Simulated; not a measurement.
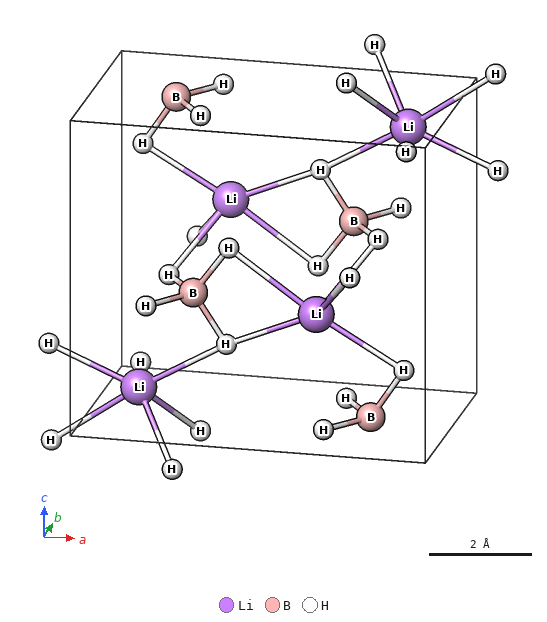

Fig. 1: The structure as given in the input (ball-and-stick view of the cell of the calculation, seen slightly off an axis; bonded neighbours outside the cell are drawn too). An atom can appear more than once, as a periodic image.

**Band-structure calculation, with input and output: LiBH$_{4}$**

System: LiBH$_{4}$ (24 atoms in the cell).
Method: DFT r2SCAN, scalar-relativistic, plane waves, PAW, no spin polarisation.

The structure derives from a Materials Project entry.

### Input file
```yaml
crystal:
  lattice:
    - [7.1758522526, 0.0, 0.0]
    - [0.0, 4.3699116515, 0.0]
    - [0.0, 0.0, 6.5520250585]
  atoms:
    - { symbol: Li, position: [0.1565230916, 0.25, 0.113514647] }
    - { symbol: Li, position: [0.8434769084, 0.75, 0.886485353] }
    - { symbol: Li, position: [0.3434769084, 0.75, 0.613514647] }
    - { symbol: Li, position: [0.6565230916, 0.25, 0.386485353] }
    - { symbol: B, position: [0.3099970505, 0.25, 0.4258663582] }
    - { symbol: B, position: [0.6900029495, 0.75, 0.5741336418] }
    - { symbol: B, position: [0.1900029495, 0.75, 0.9258663582] }
    - { symbol: B, position: [0.8099970505, 0.25, 0.0741336418] }
    - { symbol: H, position: [0.290698719, 0.5258057045, 0.9246409675] }
    - { symbol: H, position: [0.709301281, 0.0258057045, 0.0753590325] }
    - { symbol: H, position: [0.209301281, 0.4741942955, 0.4246409675] }
    - { symbol: H, position: [0.790698719, 0.9741942955, 0.5753590325] }
    - { symbol: H, position: [0.709301281, 0.4741942955, 0.0753590325] }
    - { symbol: H, position: [0.290698719, 0.9741942955, 0.9246409675] }
    - { symbol: H, position: [0.790698719, 0.5258057045, 0.5753590325] }
    - { symbol: H, position: [0.209301281, 0.0258057045, 0.4246409675] }
    - { symbol: H, position: [0.9103298979, 0.25, 0.9242719251] }
    - { symbol: H, position: [0.0896701021, 0.75, 0.0757280749] }
    - { symbol: H, position: [0.5896701021, 0.75, 0.4242719251] }
    - { symbol: H, position: [0.4103298979, 0.25, 0.5757280749] }
    - { symbol: H, position: [0.403483744, 0.25, 0.2698563684] }
    - { symbol: H, position: [0.596516256, 0.75, 0.7301436316] }
    - { symbol: H, position: [0.096516256, 0.75, 0.7698563684] }
    - { symbol: H, position: [0.903483744, 0.25, 0.2301436316] }
basis:
  ecutwfc: 500
kpoints:
  mp_grid: { grid: [4, 6, 4] }
  band_path:
    path:
      - [[0.0, 0.0, 0.0], [0.5, 0.0, 0.0], [0.5, 0.5, 0.0], [0.0, 0.5, 0.0], [0.0, 0.0, 0.0], [0.0, 0.0, 0.5], [0.5, 0.0, 0.5], [0.5, 0.5, 0.5], [0.0, 0.5, 0.5], [0.0, 0.0, 0.5]]
      - [[0.5, 0.0, 0.0], [0.5, 0.0, 0.5]]
      - [[0.0, 0.5, 0.0], [0.0, 0.5, 0.5]]
      - [[0.5, 0.5, 0.0], [0.5, 0.5, 0.5]]
    npoints: 10
hamiltonian:
  xc: r2scan
scf:
  occupations: { method: gaussian, width: 0.02 }
  n_extra_bands: 60
output:
  forces: true
  stress: true
  eigenvalues: true
  populations: true
  dos: { projected: true, de: 0.02, nscf_kmesh: { grid: [6, 9, 6] } }
  bader: false
  write_density: true
  write_potential: true
  elf: true
  volumetric_format: npy
```

Hardware: 8 threads of Intel Xeon @ 2.50GHz (Skylake/Cascade Lake), 189 GiB of memory available, shared host.

Launched with:
```bash
dft run input.yaml --threads 8 --pin off --max-ram 22528MiB --backend cpu --events-out ev --progress --plain --runs-dir out
```

### Log
```
scf.n_extra_bands = 60 over 20 filled bands (N_el = 40.0): the run solves 80 bands
Engine: dft, x86_64-unknown-linux-gnu
Pseudopotentials: kind: paw
Pseudopotential: Li, paw, valence charge 3, recommended cutoff 500 eV (meta_gga), Li.paw
Pseudopotential: B, paw, valence charge 3, recommended cutoff 500 eV (meta_gga), B.paw
Pseudopotential: H, paw, valence charge 1, recommended cutoff 500 eV (meta_gga), H.paw
Functional definition: r2SCAN
  parameter k0 = 0.174
  parameter k1 = 0.065
  parameter a1 = 4.9479
  exchange = r2scan_x(k0 = k0, k1 = k1, a1 = a1)
  correlation = r2scan_c
Crystal: 24 atoms, lattice volume = 205.457 Å³
Basis set: ecut = 500 eV, 5195 PW (Γ), exchange–correlation on 216×128×192 points (64 copies of the dense FFT grid, shifted against one another)
Bands: 80, of which v1, the nominal top of the filled ones, is band 20 counted from 1 (19 counted from 0)
Symmetry: 8 space group operations
Space group: Pnma (ITA 62), of the structure as read, at distance tolerance 5.9e-5 Å
k-points: 36 of 96
Non-local potential: Li, projectors of the file, l = 0: 3, l = 1: 2, l = 2: 1
Non-local potential: B, projectors of the file, l = 0: 2, l = 1: 2, l = 2: 1
Non-local potential: H, projectors of the file, l = 0: 2, l = 1: 1
PAW form: soft (Blöchl's): semilocal exchange-correlation on the pseudo side does not see the compensation charge
PAW frozen core: B, regenerated for the run's functional (the file was generated under x = pbe(κ = 0.804, μ = 0.2195149727645171), c = pbe(β = 0.06672455060314922))
PAW one-centre angular grid: Li, 302 points (default); XC on 327 of its mesh's 2665 points in the sphere
PAW one-centre angular grid: B, 302 points (default); XC on 160 Gauss nodes
PAW one-centre angular grid: H, 302 points (default); XC on 160 Gauss nodes
Initial density: superposition of atomic densities (neutral atoms: chi_scale 0, normalization atom), corrected by the library's trained network
Initial wavefunctions: pseudopotential atomic-orbital guess
Functional: x = r2scan, c = r2scan; τ floored in thin density (d = 2e-4 eV/Å³)
SCF iter   1: F=—  HF=-1711.161309 eV  |F-HF|=—  |Δ(HF+E_count)|=         —  Δρ=3.56e-3  dr2=2.53e-2  dr2_τ=7.23e-1  ethr=1.77e-3  ⟨swp⟩=6.2  Hψ=13521  notcnv=0  defer=865
preconditioner: auto → Resta (q_TF=auto, 2.077 Å⁻¹)  ε∞=1.6  [insulator: Δε(μ)=7.458 eV  Ē_g=19.351 eV  σ=0.020 eV  W_gap=1.00  n_scr=34 (ndim 8)  ℏωp=14.7 eV  f_vac=0.056  D(μ)=0.00/eV (n_scr^D=0)  ε∞_Penn≈1.6]
SCF iter   2: F=—  HF=-1710.849243 eV  |F-HF|=—  |Δ(HF+E_count)|=   3.12e-1  Δρ=2.10e-3  dr2=7.32e-3  dr2_τ=1.69e-4  ethr=6.32e-5  ⟨swp⟩=3.0  Hψ=4241  notcnv=0  defer=1962
SCF iter   3: F=—  HF=-1710.851539 eV  |F-HF|=—  |Δ(HF+E_count)|=   2.30e-3  Δρ=6.71e-4  dr2=1.10e-3  dr2_τ=5.82e-5  ethr=1.83e-5  ⟨swp⟩=2.0  Hψ=1692  notcnv=0  defer=1962
SCF iter   4: F=—  HF=-1710.851305 eV  |F-HF|=—  |Δ(HF+E_count)|=   2.34e-4  Δρ=1.03e-4  dr2=3.31e-5  dr2_τ=3.30e-6  ethr=2.75e-6  ⟨swp⟩=2.0  Hψ=1492  notcnv=0  defer=1962
SCF iter   5: F=—  HF=-1710.851401 eV  |F-HF|=—  |Δ(HF+E_count)|=   9.58e-5  Δρ=2.90e-5  dr2=2.63e-6  dr2_τ=5.25e-8  ethr=8.28e-8  ⟨swp⟩=2.1  Hψ=1378  notcnv=0  defer=1962
SCF iter   6: F=-1710.851404 eV  HF=-1710.851404 eV  |F-HF|=5.02e-8  |Δ(HF+E_count)|=   3.16e-6  Δρ=5.90e-6  dr2=8.47e-8  dr2_τ=2.42e-9  ethr=2.50e-10  ⟨swp⟩=16.1  Hψ=21783  notcnv=0
SCF 1 converged in 6 iterations: F = -1710.851404 eV  dr2 = 8.47e-8
  greatest PAW one-centre occupation: 0.999 electrons in one spin orbital (limit 2), on the Li atom at site 3 (counted from 0), in its partial waves of l = 0
```

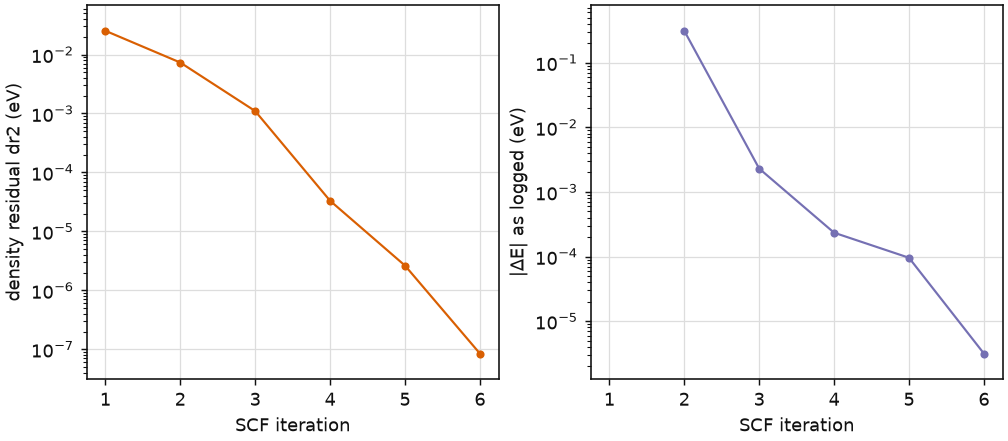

Fig. 2: Convergence of the self-consistent field: density residual dr2 and size of the energy change against the SCF iteration. The residual falls at every step.

```
NSCF: frozen V_eff on 124 k-points
NSCF: frozen V_eff on 80 k-points
SCF converged after 6 iterations
Free energy (F): -1710.851404 eV
Harris-Foulkes:  -1710.851404 eV  (|F-HF|=5.02e-8)
Internal energy: -1710.851404 eV  (E = F + TS)
E sigma→0 (E₀):  -1710.851404 eV
Fermi energy:    0.899167 eV
--- Per-component energies (eV) ---
  E_band       = -547.865509
  E_kinetic    = 512.431813
  E_local      = -1233.082375  (includes V_loc(G=0)·N_el)
  E_nonlocal   = -62.044606
  E_hartree    = 367.245813
  E_xc         = -316.829765
  E_vxc        = -434.897909  (∫ρ·V_xc dr)
  E_paw        = -417.344576  (= ΣΔE_a)
  E_vpaw       = -87.691549  (= ΣTr[D̂ρ^β])
  E_aug_tail   = -0.008199  (compensation charges beyond the density's cutoff)
  E_vtau       = 22.935081  (kinetic-family band-sum trace: ∫τ·v_τ [+ j·A + Jᵃ·Aᵃ] dr)
  E_ewald      = -561.145742
  E_core_change = -0.073768  (= ΣΔE_core)
  E_smearing   = -0.000000  (= −TS)
  E_closure    = 0.000000  (closes the sum)
  Σ components = -1710.851404   (vs F -1710.851404, Δ=0.00e0)
--- Forces (eV/Å), atoms counted from 1 ---
  atom   1  Li    -0.00104313     0.00000000     0.00024944
  atom   2  Li     0.00104313     0.00000000    -0.00024944
  atom   3  Li     0.00104313     0.00000000     0.00024944
  atom   4  Li    -0.00104313     0.00000000    -0.00024944
  atom   5  B      0.00101014     0.00000000     0.00040306
  atom   6  B     -0.00101014     0.00000000    -0.00040306
  atom   7  B     -0.00101014     0.00000000     0.00040306
  atom   8  B      0.00101014     0.00000000    -0.00040306
  atom   9  H      0.00032021     0.00087156    -0.00022562
  atom  10  H     -0.00032021     0.00087156     0.00022562
  atom  11  H     -0.00032021    -0.00087156    -0.00022562
  atom  12  H      0.00032021    -0.00087156     0.00022562
  atom  13  H     -0.00032021    -0.00087156     0.00022562
  atom  14  H      0.00032021    -0.00087156    -0.00022562
  atom  15  H      0.00032021     0.00087156     0.00022562
  atom  16  H     -0.00032021     0.00087156    -0.00022562
  atom  17  H     -0.00008148     0.00000000     0.00035895
  atom  18  H      0.00008148     0.00000000    -0.00035895
  atom  19  H      0.00008148     0.00000000     0.00035895
  atom  20  H     -0.00008148     0.00000000    -0.00035895
  atom  21  H      0.00002186     0.00000000     0.00028109
  atom  22  H     -0.00002186     0.00000000    -0.00028109
  atom  23  H     -0.00002186     0.00000000     0.00028109
  atom  24  H      0.00002186     0.00000000    -0.00028109
  max |Σ_I F_I| component: 1.08e-19 eV/Å
--- Stress (GPa, compression-positive) ---
        0.016714       0.000000       0.000000
        0.000000       0.000014       0.000000
        0.000000       0.000000       0.003964
  P = ⅓ Tr σ = 0.0069 GPa (0.069 kbar)
--- Band table (eV; the first three rows and the last of 36) ---
  k-point 0: bands = ["-47.1598", "-47.1590", "-47.1579", "-47.1579", "-10.2727", "-9.4537", "-9.3254", "-8.9108", "-5.3515", "-4.7821", "-4.4325", "-4.2018", "-4.0028", "-3.8683", "-3.5347", "-3.4054", "-3.3076", "-3.1601", "-3.1323", "-2.9085", "4.7069", "4.7799", "4.9633", "5.1981", "5.6176", "6.7326", "6.7327", "6.9838", "7.2417", "7.6488", "7.7147", "8.1716", "8.3735", "8.5581", "8.6011", "9.0565", "9.0829", "9.9231", "9.9481", "10.1519", "11.0707", "11.1730", "11.3701", "12.1970", "12.3482", "13.1926", "13.2504", "13.3898", "13.7393", "14.0050", "14.6207", "15.1502", "15.1759", "15.2249", "15.7401", "16.0893", "16.7122", "16.8564", "16.9638", "17.7529", "17.7858", "17.9841", "18.0214", "18.0280", "18.7170", "18.7174", "18.9039", "19.1269", "19.7539", "19.9152", "19.9476", "20.8508", "21.0069", "21.8849", "22.5457", "22.6218", "22.8643", "23.2911", "23.7271", "23.7665"]
  k-point 1: bands = ["-47.1597", "-47.1592", "-47.1579", "-47.1579", "-10.1762", "-9.6084", "-9.2615", "-8.9599", "-5.4010", "-4.8102", "-4.4182", "-4.0884", "-3.7791", "-3.7753", "-3.4780", "-3.3945", "-3.3352", "-3.2855", "-3.2837", "-2.9810", "4.7497", "4.8303", "5.0636", "5.4654", "5.8355", "6.6118", "6.6613", "6.9039", "7.0438", "7.2303", "7.2591", "7.6552", "8.0336", "8.3693", "8.9956", "9.4584", "9.9255", "10.0785", "10.0825", "10.6531", "10.7555", "11.1368", "11.1482", "11.9726", "12.2147", "12.6899", "13.3700", "13.7739", "13.9910", "14.0349", "14.3078", "14.7914", "15.1820", "15.4156", "15.7686", "16.2758", "16.3113", "16.6184", "17.3498", "17.4828", "17.5543", "17.5979", "18.2862", "18.3525", "18.9054", "19.2905", "19.4232", "19.4457", "19.7006", "20.4413", "20.5660", "20.9801", "21.3321", "22.0103", "22.3426", "22.4142", "22.9754", "23.2203", "23.3893", "23.4432"]
  k-point 2: bands = ["-47.1594", "-47.1594", "-47.1579", "-47.1579", "-9.9184", "-9.9184", "-9.1062", "-9.1062", "-5.2334", "-5.2334", "-3.8822", "-3.8822", "-3.7528", "-3.7528", "-3.5473", "-3.5473", "-3.4104", "-3.4104", "-3.1603", "-3.1603", "4.7840", "4.7840", "5.7728", "5.7728", "6.2252", "6.2252", "6.4308", "6.4308", "6.4340", "6.4340", "7.5446", "7.5446", "8.7355", "8.7355", "8.7964", "8.7964", "10.2311", "10.2311", "10.5534", "10.5534", "11.1315", "11.1315", "11.2821", "11.2821", "12.1128", "12.1128", "13.4914", "13.4914", "14.3779", "14.3779", "14.9443", "14.9443", "15.4441", "15.4441", "15.5716", "15.5716", "15.8972", "15.8972", "17.6438", "17.6438", "18.1319", "18.1319", "18.4299", "18.4299", "18.7527", "18.7527", "19.2638", "19.2638", "20.9957", "20.9957", "21.0219", "21.0219", "21.3580", "21.3580", "22.8143", "22.8143", "23.1353", "23.1353", "23.9323", "23.9323"]
  k-point 35: bands = ["-47.1586", "-47.1586", "-47.1586", "-47.1586", "-9.2949", "-9.2949", "-9.2949", "-9.2949", "-5.1170", "-5.1170", "-5.1170", "-5.1170", "-3.6998", "-3.6998", "-3.6998", "-3.6998", "-3.4572", "-3.4572", "-3.4572", "-3.4572", "5.1584", "5.1584", "5.1584", "5.1584", "6.7231", "6.7231", "6.7231", "6.7231", "7.9471", "7.9471", "7.9471", "7.9471", "9.1179", "9.1179", "9.1179", "9.1179", "10.7040", "10.7040", "10.7040", "10.7040", "11.3443", "11.3443", "11.3443", "11.3443", "13.4338", "13.4338", "13.4338", "13.4338", "14.3080", "14.3080", "14.3080", "14.3080", "15.0097", "15.0097", "15.0097", "15.0097", "17.2317", "17.2317", "17.2317", "17.2317", "18.4861", "18.4861", "18.4861", "18.4861", "18.6821", "18.6821", "18.6821", "18.6821", "20.4866", "20.4866", "20.4866", "20.4866", "21.5145", "21.5145", "21.5145", "21.5145", "22.1325", "22.1325", "22.1325", "22.1325"]
--- Löwdin populations: 24 sites ---
  site symbol       q [e]
     0     Li      2.1175
     1     Li      2.1175
     2     Li      2.1175
     3     Li      2.1175
     4      B      3.7939
     5      B      3.7939
     6      B      3.7939
     7      B      3.7939
     8      H      1.0032
     9      H      1.0032
    10      H      1.0032
    11      H      1.0032
    12      H      1.0032
    13      H      1.0032
    14      H      1.0032
    15      H      1.0032
    16      H      0.9994
    17      H      0.9994
    18      H      0.9994
    19      H      0.9994
    20      H      1.0271
    21      H      1.0271
    22      H      1.0271
    23      H      1.0271
  spilling = 0.005577 (of n_electrons = 40.000000)
```

### File populations.tsv
```
# site	symbol	l	j	q
# orbitals = lowdin
# n_electrons = 40.000000
# spilling = 0.005577
0	Li	0_1S	-	1.968628
0	Li	0_2S	-	0.148917
1	Li	0_1S	-	1.968628
1	Li	0_2S	-	0.148917
2	Li	0_1S	-	1.968628
2	Li	0_2S	-	0.148917
3	Li	0_1S	-	1.968628
3	Li	0_2S	-	0.148917
4	B	0_2S	-	0.805767
4	B	1_2P	-	2.988098
5	B	0_2S	-	0.805767
5	B	1_2P	-	2.988098
6	B	0_2S	-	0.805767
6	B	1_2P	-	2.988098
7	B	0_2S	-	0.805767
7	B	1_2P	-	2.988098
8	H	0_1S	-	1.003169
9	H	0_1S	-	1.003169
10	H	0_1S	-	1.003169
11	H	0_1S	-	1.003169
12	H	0_1S	-	1.003169
13	H	0_1S	-	1.003169
14	H	0_1S	-	1.003169
15	H	0_1S	-	1.003169
16	H	0_1S	-	0.999368
17	H	0_1S	-	0.999368
18	H	0_1S	-	0.999368
19	H	0_1S	-	0.999368
20	H	0_1S	-	1.027119
21	H	0_1S	-	1.027119
22	H	0_1S	-	1.027119
23	H	0_1S	-	1.027119
```

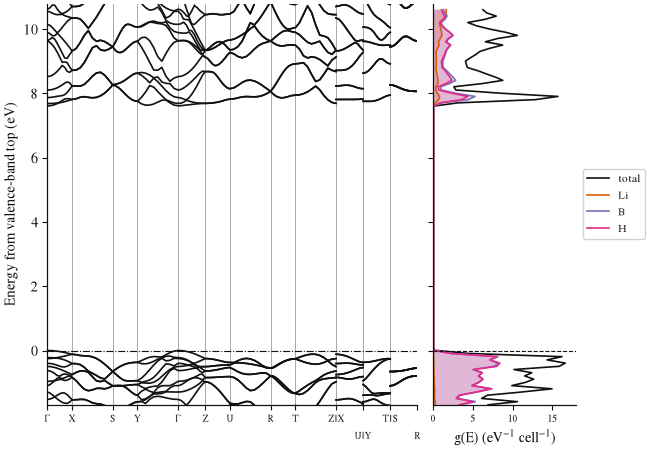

Fig. 3: Band structure along Γ–X–S–Y–Γ–Z–U–R–T–Z|X–U|Y–T|S–R and density of states (projected on Löwdin-orthogonalised atomic shells), with energies from the valence-band top. There is a gap of 7.62 eV on this path, direct, at Γ.

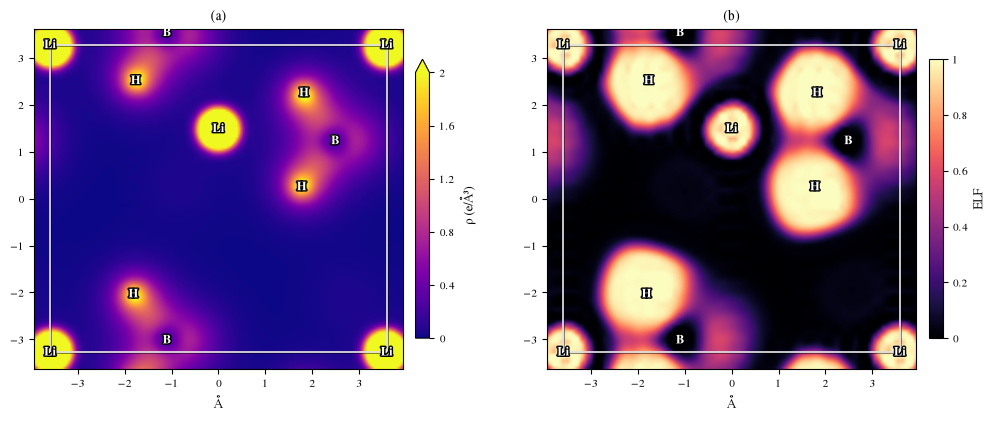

Fig. 4: (a) valence pseudo-density; (b) electron localisation function on the (010) plane of the conventional cell. Li–H (1.97 Å): the density is about 0.11 e/Å³ at the midpoint; the ELF climbs to about 1 towards the hydrogen. Away from the nuclei the density in this plane falls to 0.004 e/Å³ at its lowest. The strong features right at Li lie inside the PAW spheres (semicore, d or f shells) and say nothing about bonding. In a PAW calculation such maps are meaningful between the atoms, not at the nuclei.

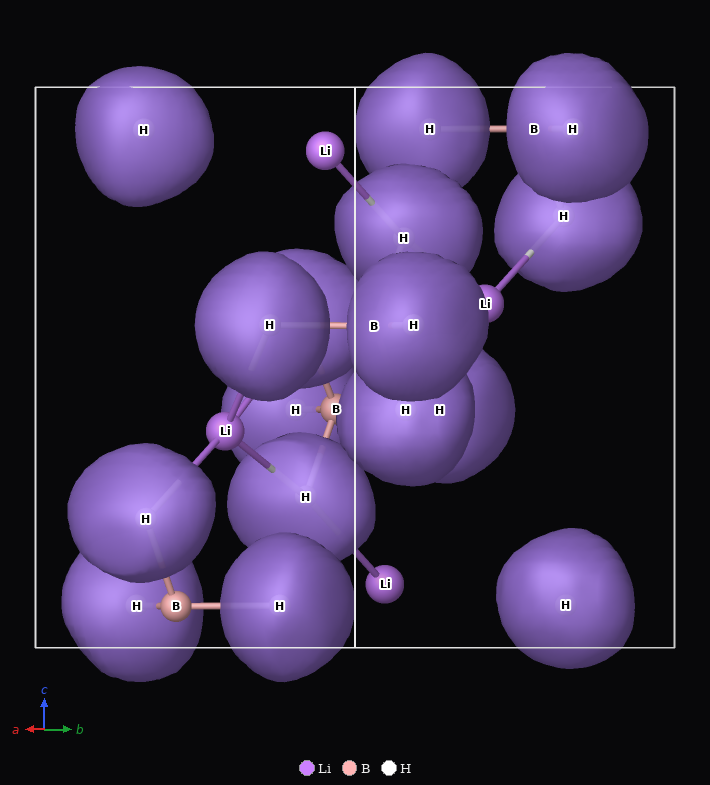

Fig. 5: Isosurface of the ELF at 0.8 (purple), seen along [110]. Core shells and regions of very low density are left out. Sticks mark near contacts. The outline is the cell set on symmetry axes. Values along the shortest contacts: B–H (1.22 Å): the ELF climbs to about 1 towards the hydrogen; a covalent bond by its length. Li–H (1.97 Å): the ELF climbs to about 1 towards the hydrogen.

### Summary

```tsv
quantity	value
outcome	converged
space group (tolerance 0.01 Å)	Pnma (62)
electrons treated	40
free energy	−1710.8514 eV
Fermi energy	0.899 eV
gap on the k-point mesh	7.62 eV
gap on the band path	7.62 eV
pressure	0.01 GPa
largest force (length of the vector)	0.001 eV/Å
wall time	53 s (CPU time 6.5 min)
peak memory	2.2 GiB
```
